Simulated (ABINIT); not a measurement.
# A GW chain in ABINIT: Li2HN (R3m), part 2 of 3

How does a plane-wave GW calculation on Li2HN (R3m) run from the first input to the gap?

ABINIT 10.8.3; PBEsol and many-body steps on it, plane waves. Known limits of the many-body steps: not at the basis limit; coarse k mesh.

So far. Step 2 (Ground state): The gap is direct, at Γ.

**3. Bands along the symmetry lines**

Level of this step: DFT, PBEsol, plane waves, norm-conserving pseudopotentials (ABINIT).

The cheap functional maps the bands first; the places of the edges decide which points the dearer methods must see.

run.abi

```
acell 3*1.0 Angstrom
rprim 
  1.801550854310 1.040125870694 3.032341226900
  -1.801550854310 1.040125870694 3.032341226900
  0.000000000000 -2.080251741389 3.032341226900
ntypat 3
znucl 3 1 7
natom 4
typat 1 1 2 3
xred 
  0.282210000000 0.282210000000 0.282210000000
  0.747246000000 0.747246000000 0.747246000000
  0.088517000000 0.088517000000 0.088517000000
  0.975026000000 0.975026000000 0.975026000000
pp_dirpath "pseudos"
pseudos "Li.upf, H.upf, N.upf"
ecut 36
iscf -2
irdden 1
kptopt 0
nkpt 59
kpt 
  0.00000000 0.00000000 0.00000000
  -0.06250000 -0.06250000 -0.06250000
  -0.12500000 -0.12500000 -0.12500000
  -0.18750000 -0.18750000 -0.18750000
  -0.25000000 -0.25000000 -0.25000000
  -0.31250000 -0.31250000 -0.31250000
  -0.37500000 -0.37500000 -0.37500000
  -0.43750000 -0.43750000 -0.43750000
  -0.50000000 -0.50000000 -0.50000000
  -0.50000000 -0.46813804 -0.53186197
  -0.50000000 -0.43627607 -0.56372393
  -0.50000000 -0.40441410 -0.59558590
  -0.50000000 -0.37255214 -0.62744786
  -0.50000000 -0.34069017 -0.65930983
  -0.50000000 -0.30882821 -0.69117179
  -0.50000000 -0.27696624 -0.72303376
  -0.50000000 -0.24510428 -0.75489572
  -0.24510428 0.24510428 -0.50000000
  -0.21446624 0.21446624 -0.50000000
  -0.18382821 0.18382821 -0.50000000
  -0.15319018 0.15319018 -0.50000000
  -0.12255214 0.12255214 -0.50000000
  -0.09191410 0.09191410 -0.50000000
  -0.06127607 0.06127607 -0.50000000
  -0.03063804 0.03063804 -0.50000000
  0.00000000 0.00000000 -0.50000000
  0.00000000 0.00000000 -0.43750000
  0.00000000 0.00000000 -0.37500000
  0.00000000 0.00000000 -0.31250000
  0.00000000 0.00000000 -0.25000000
  0.00000000 0.00000000 -0.18750000
  0.00000000 0.00000000 -0.12500000
  0.00000000 0.00000000 -0.06250000
  0.00000000 0.00000000 0.00000000
  0.00000000 0.04656902 -0.04656902
  0.00000000 0.09313803 -0.09313803
  0.00000000 0.13970705 -0.13970705
  0.00000000 0.18627607 -0.18627607
  0.00000000 0.23284509 -0.23284509
  0.00000000 0.27941410 -0.27941410
  0.00000000 0.32598312 -0.32598312
  0.00000000 0.37255214 -0.37255214
  -0.37255214 0.00000000 -0.62744786
  -0.38848312 0.00000000 -0.61151688
  -0.40441410 0.00000000 -0.59558589
  -0.42034509 0.00000000 -0.57965491
  -0.43627607 0.00000000 -0.56372393
  -0.45220705 0.00000000 -0.54779295
  -0.46813804 0.00000000 -0.53186197
  -0.48406902 0.00000000 -0.51593098
  -0.50000000 0.00000000 -0.50000000
  -0.43750000 0.00000000 -0.43750000
  -0.37500000 0.00000000 -0.37500000
  -0.31250000 0.00000000 -0.31250000
  -0.25000000 0.00000000 -0.25000000
  -0.18750000 0.00000000 -0.18750000
  -0.12500000 0.00000000 -0.12500000
  -0.06250000 0.00000000 -0.06250000
  0.00000000 0.00000000 0.00000000
istwfk *1
nband 13
nbdbuf 2
tolwfr 1e-08
nstep 40
prtwf 0
prtvol 0
indata_prefix "in"
outdata_prefix "out"
tmpdata_prefix "tmp"
```

Started as:

```
$ OMP_NUM_THREADS=1 mpirun -n 4 abinit run.abi > log
```

Numbers of over 12 decimals in the logs are rounded to 6 here.

The program printed:

```text
.Version 10.8.3 of ABINIT. v10.8.2 released Aug 2026.

 Symmetries : space group R3 m (#160); Bravais hR (rhombohedral)
[... echo of the input left out ...]
== DATASET  1 ==================================================================
-   mpi_nproc: 4, omp_nthreads: 1 (-1 if OMP is not activated)

--- !DatasetInfo
iteration_state: {dtset: 1, }
dimensions: {natom: 4, nkpt: 59, mband: 13, nsppol: 1, nspinor: 1, nspden: 1, mpw: 2397, }
cutoff_energies: {ecut:  36.0, pawecutdg:  -1.0, }
electrons: {nelect:   1.20000000E+01, charge:   0.00000000E+00, occopt:   1.00000000E+00, tsmear:   1.00000000E-02, }

 Real(R)+Recip(G) space primitive vectors, cartesian coordinates (Bohr,Bohr^-1):
 R(1)=  3.4044377  1.9655530  5.7302944  G(1)=  0.1468671  0.0847938  0.0581704
 R(2)= -3.4044377  1.9655530  5.7302944  G(2)= -0.1468671  0.0847938  0.0581704
 R(3)=  0.0000000 -3.9311061  5.7302944  G(3)=  0.0000000 -0.1695876  0.0581704
 Unit cell volume ucvol=  2.3006913E+02 bohr^3
 Angles (23,13,12)=  5.86694919E+01  5.86694919E+01  5.86694919E+01 degrees

 getcut: wavevector=  0.0000  0.0000  0.0000  ngfft=  40  40  40
         ecut(hartree)=     36.000   => boxcut(ratio)=   2.13203

--- Pseudopotential description ------------------------------------------------
- Li Generated using ONCVPSP code by D. R. Hamann
-  3.00000   3.00000  180301                  znucl, zion, pspdat
12 -116133 1 -1 1944                          pspcod,pspxc,lmax,lloc,mmax
     nproj     2     2
  pspatm : epsatm=    2.60875052
         --- l  ekb(1:nproj) -->
             0   -4.855856   -1.482423
             1   -2.171544   -0.427615
 pspatm: atomic psp has been read  and splines computed

- H Generated using ONCVPSP code by D. R. Hamann
-  1.00000   1.00000  180301                  znucl, zion, pspdat
12 -116133 1 -1 1180                          pspcod,pspxc,lmax,lloc,mmax
     nproj     2     1
  pspatm : epsatm=    0.35585368
         --- l  ekb(1:nproj) -->
             0   -1.674911   -0.523609
             1   -0.494138
 pspatm: atomic psp has been read  and splines computed

- N Generated using ONCVPSP code by D. R. Hamann
-  7.00000   5.00000  180301                  znucl, zion, pspdat
12 -116133 1 -1 1058                          pspcod,pspxc,lmax,lloc,mmax
     nproj     2     2
  pspatm : epsatm=    5.26508482
         --- l  ekb(1:nproj) -->
[...]
pspatm: atomic psp has been read  and splines computed

--------------------------------------------------------------------------------

================================================================================
 prteigrs : about to open file out_EIG
 Non-SCF case, kpt    1 (  0.00000  0.00000  0.00000), residuals and eigenvalues=
  2.21E-09  1.22E-09  6.17E-09  7.02E-09  2.55E-09  2.21E-09  7.52E-10  9.70E-09
  3.50E-09  5.39E-09  8.92E-09  9.73E-06  3.23E-06
[...]
5.2883E-01
[...]
Non-SCF case, kpt   58 ( -0.06250  0.00000 -0.06250), residuals and eigenvalues=
[...]
5.9093E-01
 Non-SCF case, kpt   59 (  0.00000  0.00000  0.00000), residuals and eigenvalues=
[...]
-1.5718E+00 -1.5532E+00 -4.6941E-01 -7.3021E-02  4.9400E-02  4.9400E-02
  1.3791E-01  2.9872E-01  3.5912E-01  3.5912E-01  5.2063E-01  5.8293E-01
  5.8293E-01

--- !ResultsGS
iteration_state: {dtset: 1, }
comment   : Summary of ground state results
lattice_vectors:
- [  3.4044377,   1.9655530,   5.7302944, ]
- [ -3.4044377,   1.9655530,   5.7302944, ]
- [  0.0000000,  -3.9311061,   5.7302944, ]
lattice_lengths: [   6.94909,    6.94909,    6.94909, ]
lattice_angles: [ 58.669,  58.669,  58.669, ] # degrees, (23, 13, 12)
lattice_volume:   2.3006913E+02
convergence: {deltae:  0.000E+00, res2:  0.000E+00, residm:  9.987E-09, diffor:  0.000E+00, }
etotal    :  -2.52857772E+01
entropy   :   0.00000000E+00
fermie    :   4.93996043E-02
cartesian_stress_tensor: null
pressure_GPa: null
xred      :
- [  2.8221E-01,   2.8221E-01,   2.8221E-01, Li]
- [  7.4725E-01,   7.4725E-01,   7.4725E-01, Li]
- [  8.8517E-02,   8.8517E-02,   8.8517E-02,  H]
- [  9.7503E-01,   9.7503E-01,   9.7503E-01,  N]
cartesian_forces: null
force_length_stats: {min: null, max: null, mean: null, }

 Integrated electronic density in atomic spheres:
 ------------------------------------------------
 Atom  Sphere_radius  Integrated_density
[...]
================================================================================

 ----iterations are completed or convergence reached----

 Mean square residual over all n,k,spin=   40.678E-10; max=  99.874E-10
 reduced coordinates (array xred) for    4 atoms
[...]
0.088517000000      0.088517000000      0.088517000000
       0.975026000000      0.975026000000      0.975026000000

 cartesian coordinates (angstrom) at end:
    1      0.000000    -2.8e-13     2.567271
    2     -0.000000    -7.5e-13     6.797715
    3      0.000000    -9e-14     0.805241
    4     -0.000000    -9.7e-13     8.869835
 length scales=  1.889726125908  1.889726125908  1.889726125908 bohr
              =  1.000000000000  1.000000000000  1.000000000000 angstroms
 prteigrs : about to open file out_EIG
 Eigenvalues (hartree) for nkpt=  59  k points:
 kpt#   1, nband= 13, wtk=  1.00000, kpt=  0.0000  0.0000  0.0000 (reduced coord)
[...]
kpt#   2, nband= 13, wtk=  1.00000, kpt= -0.0625 -0.0625 -0.0625 (reduced coord)
[...]
kpt#   3, nband= 13, wtk=  1.00000, kpt= -0.1250 -0.1250 -0.1250 (reduced coord)
[...]
kpt#  58, nband= 13, wtk=  1.00000, kpt= -0.0625  0.0000 -0.0625 (reduced coord)
  -1.57182   -1.55321   -0.46887   -0.07562    0.04474    0.04694    0.14428    0.29946
   0.36175    0.36275    0.50239    0.55894    0.59093
 kpt#  59, nband= 13, wtk=  1.00000, kpt=  0.0000  0.0000  0.0000 (reduced coord)
  -1.57185   -1.55320   -0.46941   -0.07302    0.04940    0.04940    0.13791    0.29872
   0.35912    0.35912    0.52063    0.58293    0.58293

== END DATASET(S) ==============================================================
================================================================================

 -outvars: echo values of variables after computation  --------
            nband          13
             nkpt          59
          spgroup         160
 [... the other variables as echoed above ...]

 Calculation completed.
```

It took 6 s on 4 MPI ranks of Arm Neoverse V2, shared host; peak memory 0.32 GiB; 24 s of CPU time.

Numbers from this step:

* gap: 2.408 eV
* k of the valence top: 0, 0, 0
* k of the conduction bottom: 0, 0, 0
* least direct gap: 2.408 eV

The gap is 2.408 eV, as in the run before at this level.

The electronic bands at the labelled points (eV, zero at the top of the highest filled band; v1 is the highest filled band, c1 the lowest empty one):

| point | v4 | v3 | v2 | v1 | c1 | c2 | c3 | c4 |
| --- | --- | --- | --- | --- | --- | --- | --- | --- |
| Γ | -14.12 | -3.33 | 0.00 | 0.00 | 2.41 | 6.78 | 8.43 | 8.43 |
| T | -13.68 | -5.90 | -0.43 | -0.43 | 5.62 | 7.23 | 8.48 | 8.48 |
| H2 | -13.70 | -4.77 | -1.92 | -1.48 | 4.54 | 6.78 | 9.43 | 10.14 |
| jump to H0 | -13.70 | -4.77 | -1.92 | -1.48 | 4.54 | 6.78 | 9.43 | 10.14 |
| L | -13.83 | -4.23 | -2.23 | -0.53 | 4.68 | 6.94 | 8.20 | 8.45 |
| Γ | -14.12 | -3.33 | 0.00 | 0.00 | 2.41 | 6.78 | 8.43 | 8.43 |
| S0 | -13.73 | -4.49 | -2.15 | -1.35 | 3.88 | 7.26 | 9.85 | 10.29 |
| jump to S2 | -13.73 | -4.49 | -2.15 | -1.35 | 3.88 | 7.26 | 9.85 | 10.29 |
| F | -13.71 | -4.73 | -1.61 | -1.43 | 2.77 | 7.70 | 10.20 | 10.58 |
| Γ | -14.12 | -3.33 | 0.00 | 0.00 | 2.41 | 6.78 | 8.43 | 8.43 |

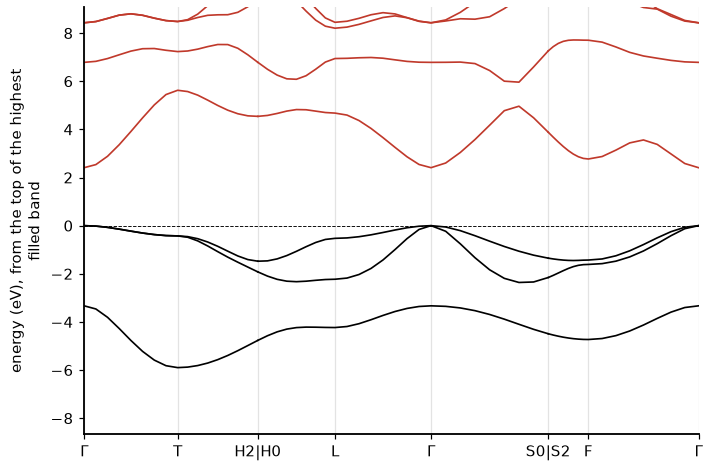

Electronic bands along the path; lines of filled and empty bands in two colours.

**4. Empty states on the mesh, 4×4×4 mesh, 41 bands**

The sums over transitions need many empty states on a uniform mesh; this step solves for them.

run.abi

```
acell 3*1.0 Angstrom
rprim 
  1.801550854310 1.040125870694 3.032341226900
  -1.801550854310 1.040125870694 3.032341226900
  0.000000000000 -2.080251741389 3.032341226900
ntypat 3
znucl 3 1 7
natom 4
typat 1 1 2 3
xred 
  0.282210000000 0.282210000000 0.282210000000
  0.747246000000 0.747246000000 0.747246000000
  0.088517000000 0.088517000000 0.088517000000
  0.975026000000 0.975026000000 0.975026000000
pp_dirpath "pseudos"
pseudos "Li.upf, H.upf, N.upf"
ecut 36
ngkpt 4 4 4
nshiftk 1
shiftk 0 0 0
kptopt 1
chksymbreak 0
iscf -2
irdden 1
istwfk *1
nband 41
nbdbuf 4
tolwfr 1e-09
nstep 60
prtvol 0
indata_prefix "in"
outdata_prefix "out"
tmpdata_prefix "tmp"
```

The program printed:

```text
.Version 10.8.3 of ABINIT. v10.8.2 released Aug 2026.

 Symmetries : space group R3 m (#160); Bravais hR (rhombohedral)
[... echo of the input left out ...]
== DATASET  1 ==================================================================
-   mpi_nproc: 4, omp_nthreads: 1 (-1 if OMP is not activated)

--- !DatasetInfo
iteration_state: {dtset: 1, }
dimensions: {natom: 4, nkpt: 13, mband: 41, nsppol: 1, nspinor: 1, nspden: 1, mpw: 2393, }
cutoff_energies: {ecut:  36.0, pawecutdg:  -1.0, }
electrons: {nelect:   1.20000000E+01, charge:   0.00000000E+00, occopt:   1.00000000E+00, tsmear:   1.00000000E-02, }

 Real(R)+Recip(G) space primitive vectors, cartesian coordinates (Bohr,Bohr^-1):
 R(1)=  3.4044377  1.9655530  5.7302944  G(1)=  0.1468671  0.0847938  0.0581704
 R(2)= -3.4044377  1.9655530  5.7302944  G(2)= -0.1468671  0.0847938  0.0581704
 R(3)=  0.0000000 -3.9311061  5.7302944  G(3)=  0.0000000 -0.1695876  0.0581704
 Unit cell volume ucvol=  2.3006913E+02 bohr^3
 Angles (23,13,12)=  5.86694919E+01  5.86694919E+01  5.86694919E+01 degrees

 getcut: wavevector=  0.0000  0.0000  0.0000  ngfft=  40  40  40
         ecut(hartree)=     36.000   => boxcut(ratio)=   2.13203

--- Pseudopotential description ------------------------------------------------
- Li Generated using ONCVPSP code by D. R. Hamann
-  3.00000   3.00000  180301                  znucl, zion, pspdat
12 -116133 1 -1 1944                          pspcod,pspxc,lmax,lloc,mmax
     nproj     2     2
  pspatm : epsatm=    2.60875052
         --- l  ekb(1:nproj) -->
             0   -4.855856   -1.482423
             1   -2.171544   -0.427615
 pspatm: atomic psp has been read  and splines computed

- H Generated using ONCVPSP code by D. R. Hamann
-  1.00000   1.00000  180301                  znucl, zion, pspdat
12 -116133 1 -1 1180                          pspcod,pspxc,lmax,lloc,mmax
     nproj     2     1
  pspatm : epsatm=    0.35585368
         --- l  ekb(1:nproj) -->
             0   -1.674911   -0.523609
             1   -0.494138
 pspatm: atomic psp has been read  and splines computed

- N Generated using ONCVPSP code by D. R. Hamann
-  7.00000   5.00000  180301                  znucl, zion, pspdat
12 -116133 1 -1 1058                          pspcod,pspxc,lmax,lloc,mmax
     nproj     2     2
  pspatm : epsatm=    5.26508482
         --- l  ekb(1:nproj) -->
[...]
pspatm: atomic psp has been read  and splines computed

--------------------------------------------------------------------------------

================================================================================
 prteigrs : about to open file out_EIG
 Non-SCF case, kpt    1 (  0.00000  0.00000  0.00000), residuals and eigenvalues=
  8.62E-11  7.70E-10  8.28E-10  8.97E-11  1.44E-10  5.76E-10  9.42E-10  8.11E-11
  3.53E-11  5.44E-11  1.03E-10  2.02E-11  8.28E-11  5.86E-11  7.69E-10  1.99E-10
  1.57E-10  6.73E-11  2.88E-10  1.93E-10  1.18E-10  1.11E-10  7.19E-11  4.16E-10
[...]
3.08E-05
 -1.5718E+00 -1.5532E+00 -4.6941E-01 -7.3021E-02  4.9400E-02  4.9400E-02
  1.3791E-01  2.9872E-01  3.5912E-01  3.5912E-01  5.2063E-01  5.8293E-01
  5.8293E-01  6.0025E-01  6.0025E-01  7.2779E-01  8.6037E-01  8.8420E-01
  8.8420E-01  9.0234E-01  1.1211E+00  1.3454E+00  1.3454E+00  1.4253E+00
  1.4253E+00  1.4434E+00  1.4434E+00  1.4824E+00  1.5174E+00  1.5937E+00
  1.5937E+00  1.7146E+00  1.7481E+00  1.7481E+00  1.7568E+00  1.8998E+00
  1.9563E+00  1.9563E+00  1.9745E+00  1.9881E+00  1.9882E+00
 prteigrs : prtvol=0 or 1, do not print more k-points.

--- !ResultsGS
iteration_state: {dtset: 1, }
comment   : Summary of ground state results
lattice_vectors:
- [  3.4044377,   1.9655530,   5.7302944, ]
- [ -3.4044377,   1.9655530,   5.7302944, ]
- [  0.0000000,  -3.9311061,   5.7302944, ]
lattice_lengths: [   6.94909,    6.94909,    6.94909, ]
lattice_angles: [ 58.669,  58.669,  58.669, ] # degrees, (23, 13, 12)
lattice_volume:   2.3006913E+02
convergence: {deltae:  0.000E+00, res2:  0.000E+00, residm:  9.947E-10, diffor:  0.000E+00, }
etotal    :  -2.52857772E+01
entropy   :   0.00000000E+00
fermie    :   4.93996043E-02
cartesian_stress_tensor: null
pressure_GPa: null
xred      :
- [  2.8221E-01,   2.8221E-01,   2.8221E-01, Li]
- [  7.4725E-01,   7.4725E-01,   7.4725E-01, Li]
- [  8.8517E-02,   8.8517E-02,   8.8517E-02,  H]
- [  9.7503E-01,   9.7503E-01,   9.7503E-01,  N]
cartesian_forces: null
force_length_stats: {min: null, max: null, mean: null, }

 Integrated electronic density in atomic spheres:
 ------------------------------------------------
 Atom  Sphere_radius  Integrated_density
[...]
================================================================================

 ----iterations are completed or convergence reached----

 Mean square residual over all n,k,spin=   32.408E-11; max=  99.474E-11
 reduced coordinates (array xred) for    4 atoms
[...]
0.088517000000      0.088517000000      0.088517000000
       0.975026000000      0.975026000000      0.975026000000

 cartesian coordinates (angstrom) at end:
    1      0.000000    -2.8e-13     2.567271
    2     -0.000000    -7.5e-13     6.797715
    3      0.000000    -9e-14     0.805241
    4     -0.000000    -9.7e-13     8.869835
 length scales=  1.889726125908  1.889726125908  1.889726125908 bohr
              =  1.000000000000  1.000000000000  1.000000000000 angstroms
 prteigrs : about to open file out_EIG
 Eigenvalues (hartree) for nkpt=  13  k points:
 kpt#   1, nband= 41, wtk=  0.01563, kpt=  0.0000  0.0000  0.0000 (reduced coord)
[...]
1.42527    1.44335    1.44335    1.48238    1.51737    1.59375    1.59375    1.71461
   1.74807    1.74807    1.75679    1.89976    1.95630    1.95630    1.97453    1.98807
   1.98818
 prteigrs : prtvol=0 or 1, do not print more k-points.

== END DATASET(S) ==============================================================
================================================================================

 -outvars: echo values of variables after computation  --------
            nband          41
             nkpt          13
          spgroup         160
 [... the other variables as echoed above ...]

 Calculation completed.
```

Wall time 7.3 s (4 MPI ranks); peak memory 0.31 GiB.

Numbers from this step:

* gap: 2.408 eV
* k of the valence top: 0, 0, 0
* k of the conduction bottom: 0, 0, 0
* least direct gap: 2.408 eV
* k points computed: 13
* lowest point of the top converged band, above the valence top: 46.79 eV

On this mesh the gap is 2.408 eV.

(Continued in part 3 of 3.)

[Paths, hosts, dates, memory and timing lines, banners, echoed tables and standing remarks are left out of the program output.]

[Logs are printed without paths, hosts, clocks, repeated set-up lines and the standing remarks that a program may print on its own settings, such as how far it seeks lower states.]

[Runs of the session that timed out or met a known fault of the program may be left out.]

[Hosts, paths, dates, database ids (printed as entryN), source tags and the programs' standing remarks are cut or masked in the printed files.]

[G0W0 gaps are taken among the corrected bands and points alone; a level outside them can change the order at an edge.]

[Where the unnamed code stands beside ABINIT at settings called matched, ABINIT's density can come from a denser mesh and the files from another edition; pairs whose starting gaps differed by over 0.03 eV were left out, so agreement reads better than it is.]
